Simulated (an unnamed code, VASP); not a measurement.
# GeS: VASP beside the unnamed code, part 2 of 3

Aim: how closely do two programs agree when they are given the same cell, functional and k mesh?

VASP 6.6.1 and the unnamed code.

So far. Step 2 (VASP: band structure, LDA): The run ends at a pressure of -2.61 GPa, with forces up to 0.059 eV/Å.

## (4) Side by side

Known differences besides the PAW data sets themselves: the two LDA forms differ slightly; the cutoff is 420 eV in the unnamed code and 410 eV in VASP; the unnamed code makes its cores anew for this functional, VASP keeps those of its PBE data sets. Total energies have different zeros and are not compared.

Compared:

```
                     quantity  unnamed  VASP  difference
               pressure (GPa)   -2.59  -2.61       +0.02
gap over the path points (eV)   1.033  1.027      +0.006
```

Forces (eV/Å; atoms numbered as in POSCAR):

```
atom        unnamed x, y, z           VASP x, y, z
 Ge1    0.027, 0.000, 0.060   -0.002, 0.000, 0.036
 Ge2   -0.027, 0.000, 0.060    0.002, 0.000, 0.036
 Ge3   0.027, 0.000, -0.060  -0.002, 0.000, -0.036
 Ge4  -0.027, 0.000, -0.060   0.002, 0.000, -0.036
  S5    0.037, 0.000, 0.049    0.051, 0.000, 0.029
  S6   -0.037, 0.000, 0.049   -0.051, 0.000, 0.029
  S7   0.037, 0.000, -0.049   0.051, 0.000, -0.029
  S8  -0.037, 0.000, -0.049  -0.051, 0.000, -0.029
```

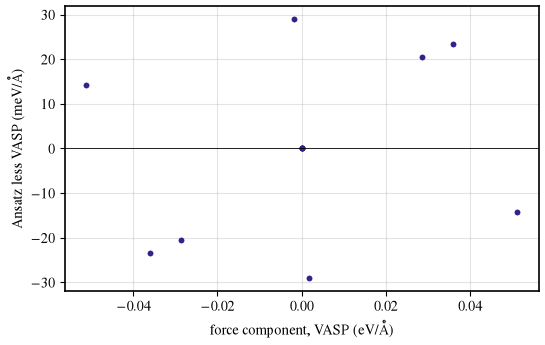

Difference of the force components against their size.

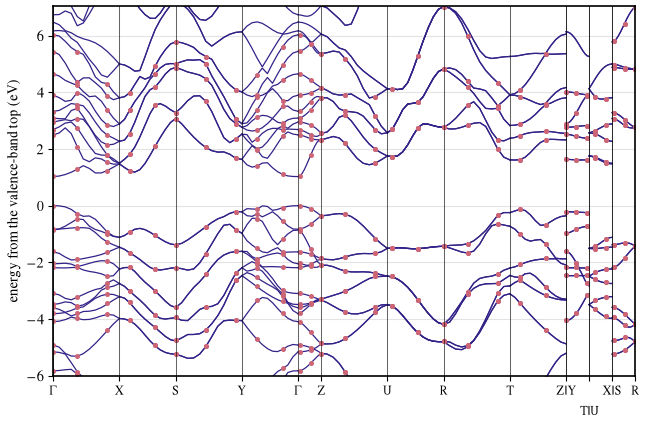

Bands from VASP (lines) and levels from the unnamed code (dots). Dots without a line are higher empty bands that the VASP plot leaves out.

Levels at points of the path, from each program's valence-band top (eV; 4 filled, then empty):

```
k (reciprocal lattice)                                 unnamed                                    VASP
     0.000 0.000 0.000   -1.61 -0.86 -0.83 0.00 1.03 2.50 2.68   -1.63 -0.86 -0.83 0.00 1.03 2.50 2.69
     0.000 0.182 0.000  -1.89 -0.77 -0.48 -0.29 1.29 2.09 2.75  -1.91 -0.78 -0.47 -0.28 1.28 2.09 2.75
     0.000 0.409 0.000  -1.64 -1.29 -0.99 -0.94 1.24 1.53 1.77  -1.64 -1.28 -0.99 -0.94 1.24 1.52 1.78
     0.000 0.500 0.091  -1.67 -1.67 -0.93 -0.93 1.23 1.23 1.81  -1.67 -1.67 -0.93 -0.93 1.23 1.23 1.81
     0.000 0.500 0.318  -2.25 -2.25 -1.05 -1.05 2.10 2.10 3.54  -2.25 -2.25 -1.05 -1.05 2.10 2.10 3.55
     0.000 0.500 0.500  -2.18 -2.18 -1.38 -1.38 3.08 3.08 3.28  -2.19 -2.19 -1.38 -1.38 3.08 3.08 3.28
     0.000 0.273 0.500  -1.70 -1.70 -0.75 -0.75 2.06 2.06 3.68  -1.70 -1.70 -0.75 -0.75 2.06 2.06 3.69
     0.000 0.045 0.500  -0.84 -0.84 -0.21 -0.21 1.67 1.67 2.36  -0.84 -0.84 -0.21 -0.21 1.67 1.67 2.36
     0.000 0.000 0.364  -1.51 -0.46 -0.29 -0.13 1.40 1.97 2.01  -1.52 -0.45 -0.29 -0.13 1.40 1.97 2.01
     0.000 0.000 0.136  -1.63 -1.17 -0.55 -0.07 1.11 2.47 2.68  -1.65 -1.18 -0.55 -0.07 1.10 2.46 2.68
```

The forces differ by 18 meV/Å r.m.s., which is 65.0 % of the r.m.s. force of 0.03 eV/Å (both taken over all components). Among the levels compared (up to four filled and three empty ones at each point), filled levels agree within 16 meV and empty ones within 6 meV. The unnamed code's pressure holds a Pulay correction of 0.02 GPa; VASP's holds none.

## (5) What moves the difference

The difference is large enough to ask for its cause, so further runs change the set-up of one program at a time, as the table lists.

```
                                                           run  r.m.s. force difference (meV/Å)
                                                      as above                               18
cores kept as stored, as VASP does, whose cores stay as stored                               15
                            unnamed's all-electron LAPW method                               18
                      unnamed's larger PAW set (cutoff 580 eV)                               18
                   norm-conserving potentials (cutoff 1061 eV)                               16
```

Wall times of the further runs, in the table's order: the unnamed code 3.4 s, the unnamed code 33 s, the unnamed code 7.8 s and the unnamed code 11 s, on 4 threads of Arm Neoverse V1, shared host.

## (6) VASP: band structure, PBEsol

Levels along a path test the potential and the projectors away from the mesh points.

INCAR

```
SYSTEM = GeS
PREC = Accurate
ENCUT = 410
EDIFF = 1E-06
NELM = 100
ISMEAR = 0
SIGMA = 0.02
LREAL = .FALSE.
ALGO = Normal
GGA = PS
NBANDS = 61
LORBIT = 11
LWAVE = .FALSE.
LCHARG = .FALSE.
KPAR = 2
NCORE = 4
```

POSCAR

```
GeS
1.0
   10.4810000000      0.0000000000      0.0000000000
    0.0000000000      3.6460000000      0.0000000000
    0.0000000000      0.0000000000      4.2990000000
Ge S
4 4
Direct
    0.1221000000      0.2500000000      0.1277000000
    0.3779000000      0.7500000000      0.6277000000
    0.6221000000      0.2500000000      0.3723000000
    0.8779000000      0.7500000000      0.8723000000
    0.8495000000      0.2500000000      0.5023000000
    0.6505000000      0.7500000000      0.0023000000
    0.3495000000      0.2500000000      0.9977000000
    0.1505000000      0.7500000000      0.4977000000
```

KPOINTS

```
Automatic mesh
0
Gamma
2 4 3
0 0 0
```

KPOINTS_OPT

```
Line mode
12
Line-mode
Reciprocal
  0.00000000   0.00000000   0.00000000 GAMMA
  0.00000000   0.50000000   0.00000000 X

  0.00000000   0.50000000   0.00000000 X
  0.00000000   0.50000000   0.50000000 S

  0.00000000   0.50000000   0.50000000 S
  0.00000000   0.00000000   0.50000000 Y

  0.00000000   0.00000000   0.50000000 Y
  0.00000000   0.00000000   0.00000000 GAMMA

  0.00000000   0.00000000   0.00000000 GAMMA
  0.50000000   0.00000000   0.00000000 Z

  0.50000000   0.00000000   0.00000000 Z
  0.50000000   0.50000000   0.00000000 U

  0.50000000   0.50000000   0.00000000 U
  0.50000000   0.50000000   0.50000000 R

  0.50000000   0.50000000   0.50000000 R
  0.50000000   0.00000000   0.50000000 T

  0.50000000   0.00000000   0.50000000 T
  0.50000000   0.00000000   0.00000000 Z

  0.00000000   0.00000000   0.50000000 Y
  0.50000000   0.00000000   0.50000000 T

  0.50000000   0.50000000   0.00000000 U
  0.00000000   0.50000000   0.00000000 X

  0.00000000   0.50000000   0.50000000 S
  0.50000000   0.50000000   0.50000000 R
```

Potentials, in the order of the species: Ge_d and S (PBE family, release 64).

Command:

```
mpirun -np 8 vasp_std
```

Numbers of over 12 decimals in the logs are rounded to 6 here.

The log of the run:

```text
[banner, memory and clock lines left out]
running    8 mpi-ranks, on    1 nodes
[...]
[... a notice as in an earlier step ...]

 LDA part: xc-table for (Slater+PW92), standard interpolation
 POSCAR, INCAR and KPOINTS ok, starting setup
[...]
entering main loop
       N       E                     dE             d eps       ncg     rms          rms(c)
DAV:   1     0.842536692099E+03    0.84254E+03   -0.29393E+04  1981   0.258E+03
DAV:   2     0.132914060155E+03   -0.70962E+03   -0.65241E+03  1464   0.774E+02
DAV:   3    -0.273132103861E+02   -0.16023E+03   -0.15271E+03  1639   0.183E+02
DAV:   4    -0.399067537080E+02   -0.12594E+02   -0.12399E+02  1776   0.584E+01
[...]
DAV:  11    -0.396016743286E+02   -0.26807E-04   -0.55708E-05  1704   0.397E-02    0.262E-02
DAV:  12    -0.396016722841E+02    0.20445E-05   -0.64158E-06  1532   0.125E-02    0.165E-02
DAV:  13    -0.396016727739E+02   -0.48981E-06   -0.17716E-06  1320   0.591E-03
   1 F= -.39601673E+02 E0= -.39601673E+02  d E =-.270068E-17
 Start KPOINTS_OPT (optional k-point list driver)
k-point batch [1-12\144]
       N       E                     dE             ncg
DAV:   1     0.895851758163E+03   -0.11675E+05     1981
DAV:   2    -0.762181112458E+04   -0.85177E+04     1464
DAV:   3    -0.952912087175E+04   -0.19073E+04     1636
DAV:   4    -0.967970503910E+04   -0.15058E+03     1792
[...]
DAV:   9    -0.968425084995E+04   -0.22205E-04     1512
DAV:  10    -0.968425085123E+04   -0.12760E-05     1160
DAV:  11    -0.968425085144E+04   -0.20492E-06      992
[...]
k-point batch [133-144\144]
       N       E                     dE             ncg
DAV:   1     0.880445884546E+03   -0.29413E+05     1972
DAV:   2    -0.791341832744E+04   -0.87939E+04     1464
DAV:   3    -0.981507252051E+04   -0.19017E+04     1684
DAV:   4    -0.995600830145E+04   -0.14094E+03     1856
[...]
DAV:   9    -0.996008073097E+04   -0.24682E-04     1616
DAV:  10    -0.996008073234E+04   -0.13733E-05     1124
DAV:  11    -0.996008073258E+04   -0.24416E-06      992
```

Parts of OUTCAR (step 6):

```text
  Total       -1.0919203     -0.6172438     -1.7314089      0.0000000      0.0000000      0.0000000
  in kB      -10.6491435     -6.0197777    -16.8858685      0.0000000      0.0000000      0.0000000
  external PRESSURE =     -11.1849299 kB  Pullay stress =       0.0000000 kB

 POSITION                                       TOTAL-FORCE (eV/Angst)
 -----------------------------------------------------------------------------------
      1.27973      0.91150      0.54898        -0.062003     -0.000000     -0.024895
      3.96077      2.73450      2.69848         0.062003     -0.000000     -0.024895
      6.52023      0.91150      1.60052        -0.062003      0.000000      0.024895
      9.20127      2.73450      3.75002         0.062003     -0.000000      0.024895
      8.90361      0.91150      2.15939         0.084742      0.000000     -0.022048
      6.81789      2.73450      0.00989        -0.084742      0.000000     -0.022048
      3.66311      0.91150      4.28911         0.084742      0.000000      0.022048
      1.57739      2.73450      2.13961        -0.084742      0.000000      0.022048
 -----------------------------------------------------------------------------------
    total drift:                                0.000000     -0.000000     -0.000000

  FREE ENERGIE OF THE ION-ELECTRON SYSTEM (eV)
  ---------------------------------------------------
  free  energy   TOTEN  =       -39.6016727739 eV

  energy  without entropy=      -39.6016727739  energy(sigma->0) =      -39.60167277

[... 2 parts as in an earlier step ...]

[... 1 further part left out ...]
[key lines of the parts left out:]
E-fermi :   5.0054
```

The run ends at a pressure of -1.12 GPa, with forces up to 0.088 eV/Å.

## (7) the unnamed code: band structure, PBEsol

The same cell, functional, mesh and smearing now go to the unnamed code, which takes its cutoff from its data sets.

input.yaml

```yaml
crystal:
  lattice:
    - [10.481, 0.0, 0.0]
    - [0.0, 3.646, 0.0]
    - [0.0, 0.0, 4.299]
  atoms:
    - { symbol: Ge, position: [0.1221, 0.25, 0.1277] }
    - { symbol: Ge, position: [0.3779, 0.75, 0.6277] }
    - { symbol: Ge, position: [0.6221, 0.25, 0.3723] }
    - { symbol: Ge, position: [0.8779, 0.75, 0.8723] }
    - { symbol: S, position: [0.8495, 0.25, 0.5023] }
    - { symbol: S, position: [0.6505, 0.75, 0.0023] }
    - { symbol: S, position: [0.3495, 0.25, 0.9977] }
    - { symbol: S, position: [0.1505, 0.75, 0.4977] }
hamiltonian:
  xc: pbesol
  pseudopotentials: { kind: paw }
kpoints:
  mp_grid: { grid: [2, 4, 3] }
  band_path:
    path:
      - [0.0, 0.0, 0.0]
      - [0.0, 0.18182, 0.0]
      - [0.0, 0.40909, 0.0]
      - [0.0, 0.5, 0.09091]
      - [0.0, 0.5, 0.31818]
      - [0.0, 0.5, 0.5]
      - [0.0, 0.27273, 0.5]
      - [0.0, 0.04545, 0.5]
      - [0.0, 0.0, 0.36364]
      - [0.0, 0.0, 0.13636]
      - [0.04545, 0.0, 0.0]
      - [0.27273, 0.0, 0.0]
      - [0.5, 0.0, 0.0]
      - [0.5, 0.18182, 0.0]
      - [0.5, 0.40909, 0.0]
      - [0.5, 0.5, 0.04545]
      - [0.5, 0.5, 0.27273]
      - [0.5, 0.5, 0.5]
      - [0.5, 0.31818, 0.5]
      - [0.5, 0.09091, 0.5]
      - [0.5, 0.0, 0.40909]
      - [0.5, 0.0, 0.18182]
      - [0.0, 0.0, 0.5]
      - [0.22727, 0.0, 0.5]
      - [0.45455, 0.0, 0.5]
      - [0.36364, 0.5, 0.0]
      - [0.13636, 0.5, 0.0]
      - [0.04545, 0.5, 0.5]
      - [0.27273, 0.5, 0.5]
      - [0.5, 0.5, 0.5]
    npoints: 1
scf:
  occupations: { method: gaussian, width: 0.02 }
  n_extra_bands: 10
output:
  forces: true
  stress: true
  eigenvalues: true
```

Command:

```
dft run input.yaml --threads 4 --pin off --max-ram 9216MiB --backend cpu --events-out ev --progress --plain --runs-dir out
```

The log of the run:

```text
[...]
Crystal: 8 atoms, lattice volume = 164.281 Å³
Basis set: ecut = 420 eV, 3225 PW (Γ), exchange–correlation on 144×50×60 points (8 copies of the dense FFT grid, shifted against one another)
Bands: 50, of which v1, the nominal top of the filled ones, is band 40 counted from 1 (39 counted from 0)
Symmetry: 8 space group operations
[...]
k-points: 12 of 24
[...]
k-point 0: bands = [... 36 lower, 5.8154, 6.6084, 6.6209, 7.4694, 8.5142, 9.9493, 10.1463, 10.4494, ... 6 higher]
  k-point 1: bands = [... 36 lower, 5.8558, 7.0089, 7.0574, 7.4379, 8.9642, 9.2953, 9.5143, 9.9860, ... 6 higher]
  k-point 2: bands = [... 36 lower, 5.6037, 6.6702, 6.8641, 7.1252, 8.9299, 8.9718, 9.7471, 10.4063, ... 6 higher]
  k-point 11: bands = [... 36 lower, 5.9659, 5.9659, 5.9659, 5.9659, 10.3643, 10.3643, 10.3643, 10.3643, ... 6 higher]
[key lines of the parts left out:]
SCF converged after 6 iterations
Free energy (F): -20555.954326 eV
Fermi energy:    7.991810 eV
P = ⅓ Tr σ = -0.8981 GPa (-8.981 kbar)
```

Wall time 3.4 s (4 threads of Arm Neoverse V1, shared host); peak memory 0.53 GiB; 13 s of CPU time.

## (8) Differences

What differs besides the data sets and the points named for the pairs above, as far as they apply: VASP leaves aspherical gradient terms in its spheres out (LASPH is not set), the unnamed code keeps them. Total energies have different zeros and are not compared.

Compared:

```
                     quantity  unnamed  VASP  difference
               pressure (GPa)   -0.90  -1.12       +0.22
gap over the path points (eV)   1.045  1.042      +0.003
```

Forces (eV/Å; atoms numbered as in POSCAR):

```
atom        unnamed x, y, z           VASP x, y, z
 Ge1  -0.058, 0.000, -0.021  -0.062, 0.000, -0.025
 Ge2   0.058, 0.000, -0.021   0.062, 0.000, -0.025
 Ge3   -0.058, 0.000, 0.021   -0.062, 0.000, 0.025
 Ge4    0.058, 0.000, 0.021    0.062, 0.000, 0.025
  S5   0.083, 0.000, -0.020   0.085, 0.000, -0.022
  S6  -0.083, 0.000, -0.020  -0.085, 0.000, -0.022
  S7    0.083, 0.000, 0.020    0.085, 0.000, 0.022
  S8   -0.083, 0.000, 0.020   -0.085, 0.000, 0.022
```

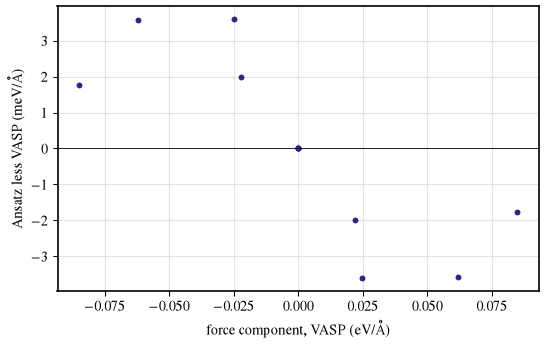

Difference of the force components against their size.

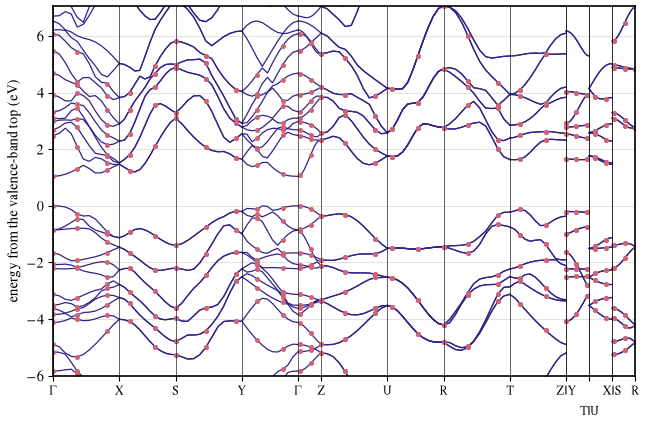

Bands from VASP (lines) and levels from the unnamed code (dots). Dots without a line are higher empty bands that the VASP plot leaves out.

Levels at points of the path, from each program's valence-band top (eV; 4 filled, then empty):

```
k (reciprocal lattice)                                 unnamed                                    VASP
     0.000 0.000 0.000   -1.65 -0.86 -0.85 0.00 1.04 2.48 2.68   -1.66 -0.86 -0.85 0.00 1.04 2.49 2.68
     0.000 0.182 0.000  -1.92 -0.79 -0.46 -0.29 1.31 2.08 2.77  -1.93 -0.79 -0.46 -0.28 1.30 2.09 2.77
     0.000 0.409 0.000  -1.65 -1.28 -1.00 -0.93 1.25 1.53 1.77  -1.65 -1.28 -1.00 -0.93 1.26 1.53 1.78
     0.000 0.500 0.091  -1.67 -1.67 -0.94 -0.94 1.25 1.25 1.80  -1.67 -1.67 -0.94 -0.94 1.25 1.25 1.81
     0.000 0.500 0.318  -2.27 -2.27 -1.06 -1.06 2.10 2.10 3.55  -2.27 -2.27 -1.06 -1.06 2.10 2.10 3.55
     0.000 0.500 0.500  -2.20 -2.20 -1.39 -1.39 3.09 3.09 3.29  -2.20 -2.20 -1.39 -1.39 3.09 3.09 3.29
     0.000 0.273 0.500  -1.70 -1.70 -0.76 -0.76 2.07 2.07 3.70  -1.70 -1.70 -0.75 -0.75 2.07 2.07 3.70
     0.000 0.045 0.500  -0.85 -0.85 -0.20 -0.20 1.69 1.69 2.38  -0.86 -0.86 -0.19 -0.19 1.69 1.69 2.38
     0.000 0.000 0.364  -1.53 -0.44 -0.29 -0.12 1.43 1.99 2.03  -1.54 -0.44 -0.29 -0.12 1.43 1.99 2.03
     0.000 0.000 0.136  -1.67 -1.19 -0.55 -0.07 1.12 2.49 2.67  -1.68 -1.19 -0.54 -0.07 1.12 2.49 2.68
```

The forces differ by 2.3 meV/Å r.m.s., which is 5.2 % of the r.m.s. force of 0.04 eV/Å (both taken over all components). Among the levels compared (up to four filled and three empty ones at each point), filled levels agree within 7 meV and empty ones within 8 meV.

## (9) VASP: band structure, PBE, spin-orbit coupling

The same path points are solved in both programs, so levels can be compared one by one.

INCAR

```
SYSTEM = GeS
PREC = Accurate
ENCUT = 410
EDIFF = 1E-06
NELM = 100
ISMEAR = 0
SIGMA = 0.02
LREAL = .FALSE.
ALGO = Normal
GGA = PE
LNONCOLLINEAR = .TRUE.
MAGMOM = 0 0 0 0 0 0 0 0 0 0 0 0 0 0 0 0 0 0 0 0 0 0 0 0
NBANDS = 98
GGA_COMPAT = .FALSE.
LASPH = .TRUE.
LSORBIT = .TRUE.
LORBIT = 11
LWAVE = .FALSE.
LCHARG = .FALSE.
KPAR = 4
NCORE = 2
```

POSCAR is that of step 6.

KPOINTS

```
Automatic mesh
0
Gamma
2 5 4
0 0 0
```

KPOINTS_OPT is that of step 6.

Command:

```
mpirun -np 8 vasp_ncl
```

The log of the run:

```text
[banner, memory and clock lines left out]
running    8 mpi-ranks, on    1 nodes
[...]
LDA part: xc-table for (Slater+PW92), standard interpolation
 POSCAR, INCAR and KPOINTS ok, starting setup
[...]
entering main loop
       N       E                     dE             d eps       ncg     rms          rms(c)
DAV:   1     0.110082362987E+04    0.11008E+04   -0.28345E+04  4588   0.327E+03
DAV:   2     0.209827604879E+03   -0.89100E+03   -0.84656E+03  3528   0.100E+03
DAV:   3    -0.933373172673E+01   -0.21916E+03   -0.20538E+03  3904   0.246E+02
DAV:   4    -0.361666890223E+02   -0.26833E+02   -0.26097E+02  4296   0.931E+01
[...]
DAV:  12    -0.366100461737E+02    0.76268E-05   -0.58080E-05  4384   0.458E-02    0.178E-02
DAV:  13    -0.366100487404E+02   -0.25667E-05   -0.13961E-05  3402   0.148E-02    0.955E-03
DAV:  14    -0.366100485231E+02    0.21727E-06   -0.49792E-06  3798   0.134E-02
   1 F= -.36610049E+02 E0= -.36610049E+02  d E =-.387174E-17  mag=    -0.0000     0.0000     0.0000
 Start KPOINTS_OPT (optional k-point list driver)
k-point batch [1-18\144]
       N       E                     dE             ncg
DAV:   1     0.593101882735E+04   -0.17678E+05     4618
DAV:   2    -0.101609269896E+05   -0.16092E+05     3528
DAV:   3    -0.139550634300E+05   -0.37941E+04     3816
DAV:   4    -0.144363131778E+05   -0.48125E+03     4248
[...]
DAV:   9    -0.144591850187E+05   -0.32490E-04     3408
DAV:  10    -0.144591850207E+05   -0.20326E-05     3084
DAV:  11    -0.144591850208E+05   -0.12014E-06     2496
[...]
k-point batch [127-144\144]
       N       E                     dE             ncg
DAV:   1     0.599484796195E+04   -0.36733E+05     4640
DAV:   2    -0.103592796364E+05   -0.16354E+05     3528
DAV:   3    -0.142413678697E+05   -0.38821E+04     3844
DAV:   4    -0.146895577147E+05   -0.44819E+03     4230
[...]
DAV:   9    -0.147095294945E+05   -0.55665E-04     3468
DAV:  10    -0.147095294978E+05   -0.32388E-05     3000
DAV:  11    -0.147095294979E+05   -0.15622E-06     2454
```

OUTCAR, selected parts (step 9):

```text
  Total        2.1154185      2.5564716      2.0675328      0.0000000      0.0000000      0.0000000
  in kB       20.6309887     24.9324367     20.1639753      0.0000000      0.0000000      0.0000000
  external PRESSURE =      21.9091336 kB  Pullay stress =       0.0000000 kB

 POSITION                                       TOTAL-FORCE (eV/Angst)
 -----------------------------------------------------------------------------------
      1.27973      0.91150      0.54898        -0.075174     -0.000000     -0.112983
      3.96077      2.73450      2.69848         0.075174      0.000000     -0.112983
      6.52023      0.91150      1.60052        -0.075174      0.000000      0.112983
      9.20127      2.73450      3.75002         0.075174      0.000000      0.112983
      8.90361      0.91150      2.15939         0.045970      0.000000     -0.108533
      6.81789      2.73450      0.00989        -0.045970     -0.000000     -0.108533
      3.66311      0.91150      4.28911         0.045970      0.000000      0.108533
      1.57739      2.73450      2.13961        -0.045970      0.000000      0.108533
 -----------------------------------------------------------------------------------
    total drift:                                0.000000      0.000000     -0.000000

  FREE ENERGIE OF THE ION-ELECTRON SYSTEM (eV)
  ---------------------------------------------------
  free  energy   TOTEN  =       -36.6100485231 eV

  energy  without entropy=      -36.6100485231  energy(sigma->0) =      -36.61004852

 magnetization (x)
# of ion       s       p       d       tot
------------------------------------------
    1        0.000   0.000   0.000   0.000
    2        0.000   0.000   0.000   0.000
    3        0.000   0.000   0.000   0.000
    4        0.000   0.000   0.000   0.000
    5        0.000   0.000   0.000   0.000
    6        0.000   0.000   0.000   0.000
    7        0.000   0.000   0.000   0.000
    8        0.000   0.000   0.000   0.000
--------------------------------------------------
tot          0.000   0.000   0.000   0.000

 magnetization (y)
# of ion       s       p       d       tot
------------------------------------------
    1        0.000   0.000  -0.000   0.000
    2       -0.000  -0.000   0.000  -0.000
    3       -0.000  -0.000   0.000  -0.000
    4        0.000   0.000  -0.000   0.000
    5       -0.000  -0.000   0.000  -0.000
    6        0.000   0.000   0.000   0.000
    7        0.000   0.000   0.000   0.000
    8       -0.000  -0.000   0.000  -0.000
--------------------------------------------------
tot          0.000   0.000   0.000   0.000

 magnetization (z)
# of ion       s       p       d       tot
------------------------------------------
    1        0.000   0.000   0.000   0.000
    2        0.000   0.000   0.000   0.000
    3        0.000   0.000   0.000   0.000
    4        0.000   0.000   0.000   0.000
    5        0.000   0.000   0.000   0.000
    6        0.000   0.000   0.000   0.000
    7        0.000   0.000   0.000   0.000
    8        0.000   0.000   0.000   0.000
--------------------------------------------------
tot          0.000   0.000   0.000   0.000

[... 1 part as in an earlier step ...]

[... 2 further parts left out ...]
[key lines of the parts left out:]
E-fermi :   5.0952
```

The run ends at a pressure of 2.19 GPa, with forces up to 0.14 eV/Å.

(Continued in part 3 of 3.)

[Lines on the potential files, build, host, timing and source positions are cut from VASP's logs without a mark.]

[Logs are printed without paths, hosts, clocks, repeated set-up lines and the standing remarks that a program may print on its own settings, such as how far it seeks lower states.]

[Hosts, paths, dates, database ids (printed as entryN), source tags and the programs' standing remarks are cut or masked in the printed files.]
